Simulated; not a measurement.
**Si: single-point calculation**

- system: Si (Cm, 4 atoms in the cell)
- method: DFT LDA, scalar-relativistic, plane waves, PAW, no spin polarisation

The structure derives from a Materials Project entry. It belongs to a series of runs on one base structure; here: atom 1 (Si) moved by (+0.600, +0.600) A along y and z. Figures and captions count atoms from 1; the log counts them from 0 in places.

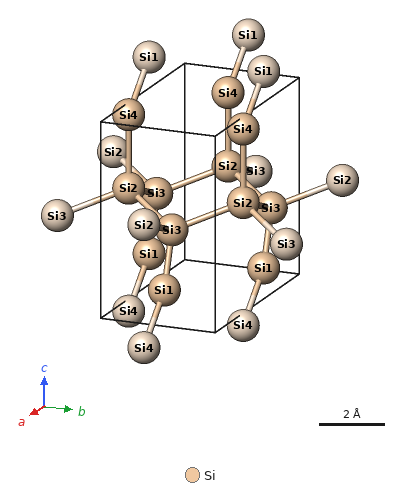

**Figure 1.** The structure (ball-and-stick view of the cell 2 times as large as that of the calculation, set on its symmetry axes, seen at an oblique angle; neighbours outside the cell are drawn fainter; atoms are numbered from 1 in the order of the input).

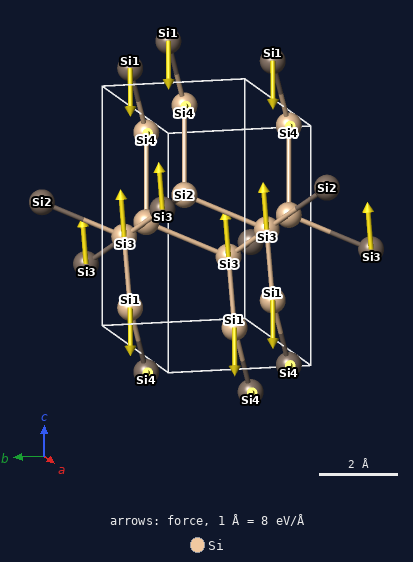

**Figure 2.** Forces on the atoms as yellow arrows (ball-and-stick view of the cell 2 times as large as that of the calculation, set on its symmetry axes, seen at an oblique angle; neighbours outside the cell are drawn fainter; atoms are numbered from 1 in the order of the input); the smallest are left out. The largest act on Si1 (10.28 eV/Å); Si3 (9.97 eV/Å). The geometry is not a stationary point of this energy.

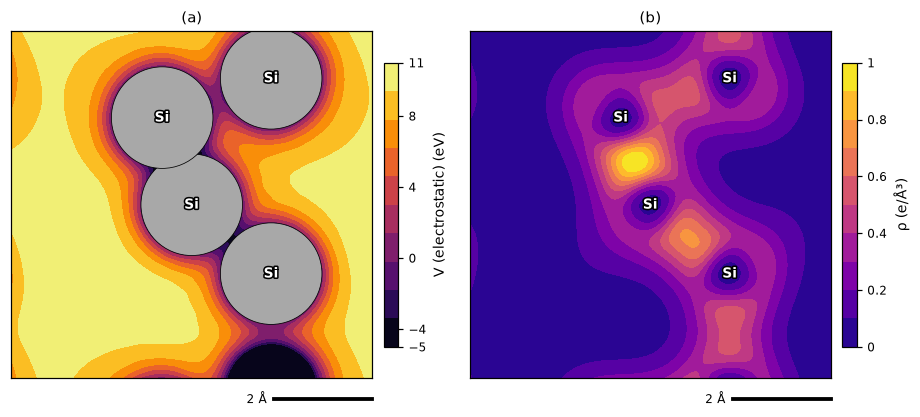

**Figure 3.** (a) electrostatic potential (local pseudopotential plus Hartree) felt by an electron; (b) valence pseudo-density on the (010) plane of the conventional cell. Grey discs, where drawn, cover atomic cores. Si–Si (1.87 Å): ρ at the midpoint is about 1 e/Å³, a local maximum along the line. Si–Si (2.13 Å): the density is about 0.72 e/Å³ at the midpoint, a local maximum along the line. Away from the nuclei the density in this plane falls to 0.02 e/Å³ at its lowest. Outside the cores the potential energy rises away from the atoms and is highest about 2.2 Å from the nearest atoms; outside the discs it spans about 15 eV, and its zero is arbitrary. The fields are those of the smooth PAW valence density.

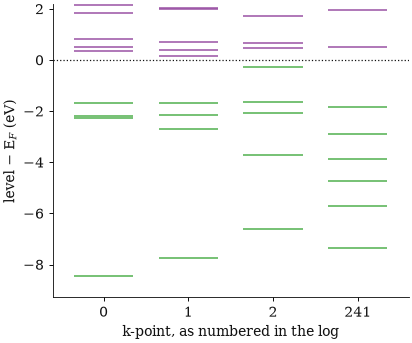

**Figure 4.** Kohn–Sham levels near the Fermi level (dotted) at the few k-points that the log prints; levels within 0.02 eV of each other stand side by side. The system is metallic on the full mesh.

The input that produced these results follows, with the program's output.

### The input
```yaml
crystal:
  lattice:
    - [3.8313174605, 0.0, 0.0]
    - [-1.9156587303, 3.3180182508, 0.0]
    - [0.0, 0.0, 6.3326220002]
  atoms:
    - { symbol: Si, position: [0.4237487492, 0.8474974984, 0.1577569837] }
    - { symbol: Si, position: [0.6666666667, 0.3333333333, 0.5630095] }
    - { symbol: Si, position: [0.3333333333, 0.6666666667, 0.4369905] }
    - { symbol: Si, position: [0.6666666667, 0.3333333333, 0.9369905] }
basis:
  ecutwfc: 420
kpoints:
  mp_grid: { grid: [12, 12, 6] }
hamiltonian:
  xc: lda
scf:
  occupations: { method: gaussian, width: 0.03 }
output:
  forces: true
  stress: true
  eigenvalues: true
  write_density: true
  write_potential: true
  elf: true
  volumetric_format: npy
```

Command:
```bash
dft run input.yaml --threads 1 --pin off --max-ram 2560MiB --backend cpu --events-out ev --progress --plain --runs-dir out
```

### Output
```
Engine: dft, x86_64-unknown-linux-gnu
Pseudopotentials: kind: paw
Pseudopotential: Si, paw, valence charge 4, recommended cutoff 420 eV (normal), Si.paw
Functional definition: SPW92
  exchange = slater_x
  correlation = pw_c
Crystal: 4 atoms, lattice volume = 80.503 Å³
Basis set: ecut = 420 eV, 1581 PW (Γ)
Bands: 12, of which v1, the nominal top of the filled ones, is band 8 counted from 1 (7 counted from 0)
Symmetry: 2 space group operations
Space group: Cm (ITA 8), of the structure as read, at distance tolerance 4.3e-5 Å
k-points: 242 of 864 (time reversal used)
Non-local potential: Si, projectors of the file, l = 0: 2, l = 1: 2, l = 2: 2
PAW form: soft (Blöchl's): semilocal exchange-correlation on the pseudo side does not see the compensation charge
PAW frozen core: Si, regenerated for the run's functional, and the local potential with it (the file was generated under x = pbe(κ = 0.804, μ = 0.2195149727645171), c = pbe(β = 0.06672455060314922))
PAW one-centre angular grid: Si, 110 points (default); XC on 64 Gauss nodes
Initial density: superposition of atomic densities (neutral atoms: chi_scale 0, normalization atom), corrected by the library's trained network
Initial wavefunctions: pseudopotential atomic-orbital guess
Functional: x = slater, c = lda
SCF iter   1: F=—  HF=-2430.742752 eV  |F-HF|=—  |Δ(HF+E_count)|=         —  Δρ=4.38e-3  dr2=1.52e-2  ethr=1.77e-3  ⟨swp⟩=6.8  Hψ=23022  notcnv=0
preconditioner: auto → Kerker (q_TF=auto, 2.084 Å⁻¹)  [metal: Δε(μ)=0.005 eV  Ē_g=7.481 eV  σ=0.030 eV  W_gap=0.09  n_scr=10 (ndim 8)  ℏωp=16.6 eV  f_vac=0.000  D(μ)=1.95/eV (n_scr^D=10)]
SCF iter   2: F=—  HF=-2430.740248 eV  |F-HF|=—  |Δ(HF+E_count)|=   2.50e-3  Δρ=2.53e-3  dr2=5.33e-3  ethr=9.48e-5  ⟨swp⟩=1.3  Hψ=4977  notcnv=0  defer=6
SCF iter   3: F=—  HF=-2430.738890 eV  |F-HF|=—  |Δ(HF+E_count)|=   1.36e-3  Δρ=3.05e-4  dr2=1.42e-4  ethr=3.33e-5  ⟨swp⟩=2.8  Hψ=4969  notcnv=0  defer=7
SCF iter   4: F=—  HF=-2430.738868 eV  |F-HF|=—  |Δ(HF+E_count)|=   2.11e-5  Δρ=1.06e-4  dr2=2.54e-5  ethr=8.89e-7  ⟨swp⟩=2.2  Hψ=4426  notcnv=0  defer=7
SCF iter   5: F=—  HF=-2430.738867 eV  |F-HF|=—  |Δ(HF+E_count)|=   1.83e-6  Δρ=4.05e-5  dr2=3.46e-6  ethr=1.59e-7  ⟨swp⟩=1.3  Hψ=3086  notcnv=0  defer=7
SCF iter   6: F=—  HF=-2430.738866 eV  |F-HF|=—  |Δ(HF+E_count)|=   4.92e-7  Δρ=1.01e-5  dr2=2.62e-7  ethr=2.17e-8  ⟨swp⟩=2.1  Hψ=4779  notcnv=0  defer=7
SCF iter   7: F=-2430.738866 eV  HF=-2430.738866 eV  |F-HF|=1.89e-9  |Δ(HF+E_count)|=   3.42e-8  Δρ=1.68e-6  dr2=5.20e-9  ethr=6.25e-10  ⟨swp⟩=10.1  Hψ=20762  notcnv=0
SCF 1 converged in 7 iterations: F = -2430.738866 eV  dr2 = 5.20e-9
  greatest PAW one-centre occupation: 0.691 electrons in one spin orbital (limit 2), on the Si atom at site 0 (counted from 0), in its partial waves of l = 0
SCF converged after 7 iterations
Free energy (F): -2430.738866 eV
Harris-Foulkes:  -2430.738866 eV  (|F-HF|=1.89e-9)
Internal energy: -2430.738023 eV  (E = F + TS)
E sigma→0 (E₀):  -2430.738444 eV
Entropy (-TS):   -0.000843 eV (-0.211 meV/atom)
Fermi energy:    6.359686 eV
--- Per-component energies (eV) ---
  E_band       = 12.530729
  E_kinetic    = 164.414413
  E_local      = -136.835639  (includes V_loc(G=0)·N_el)
  E_nonlocal   = 111.937615
  E_hartree    = 36.962127
  E_xc         = -220.123483
  E_vxc        = -189.385260  (∫ρ·V_xc dr)
  E_paw        = -1944.724442  (= ΣΔE_a)
  E_vpaw       = -11.524214  (= ΣTr[D̂ρ^β])
  E_aug_tail   = 0.000024  (compensation charges beyond the density's cutoff)
  E_ewald      = -442.705961
  E_core_change = 0.337323  (= ΣΔE_core)
  E_smearing   = -0.000843  (= −TS)
  E_closure    = 0.000000  (closes the sum)
  Σ components = -2430.738866   (vs F -2430.738866, Δ=0.00e0)
--- Forces (eV/Å), atoms counted from 1 ---
  atom   1  Si    -0.00000000     0.26463462   -10.27695632
  atom   2  Si     0.00000000    -0.18855054     0.62083164
  atom   3  Si     0.00000000    -2.97089176     9.51371382
  atom   4  Si    -0.00000000     2.89479622     0.14241510
  max |Σ_I F_I| component: 1.15e-5 eV/Å
--- Stress (GPa, compression-positive) ---
       -6.101142      -0.000000       0.000000
       -0.000000       4.151080     -17.167958
        0.000000     -17.167958      30.456680
  P = ⅓ Tr σ = 9.5022 GPa (95.022 kbar)
--- Band table (eV; the first three rows and the last of 242) ---
  k-point 0: bands = ["-6.5270", "-3.1845", "-2.0928", "4.0840", "4.1779", "4.6733", "6.7182", "6.8601", "7.1774", "8.2160", "8.4912", "8.5818"]
  k-point 1: bands = ["-6.4693", "-3.6969", "-1.4016", "3.6751", "4.1966", "4.6887", "6.4963", "6.7541", "7.0706", "8.3524", "8.3982", "9.0956"]
  k-point 2: bands = ["-6.3313", "-4.3027", "-0.2555", "2.6302", "4.2918", "4.7206", "6.0719", "6.8385", "7.0105", "8.0794", "8.5351", "8.9206"]
  k-point 241: bands = ["-4.6276", "-3.0631", "-1.0089", "0.6477", "1.6413", "2.4857", "3.4470", "4.5312", "6.8480", "8.2968", "8.8891", "9.4341"]
```

### Results in brief

| quantity | value |
| --- | --- |
| outcome | converged |
| space group (tolerance 0.01 Å) | Cm (8) |
| electrons treated | 16 |
| free energy | −2430.7389 eV |
| Fermi energy | 6.360 eV |
| gap on the k-point mesh | none (metallic) |
| pressure | 9.50 GPa |
| largest force (length of the vector) | 10.280 eV/Å |
| hardware | 1 thread of Intel Xeon (Sapphire Rapids), 176 GiB of memory available, shared host |
| wall time | 24 s |
| peak memory | 0.56 GiB |
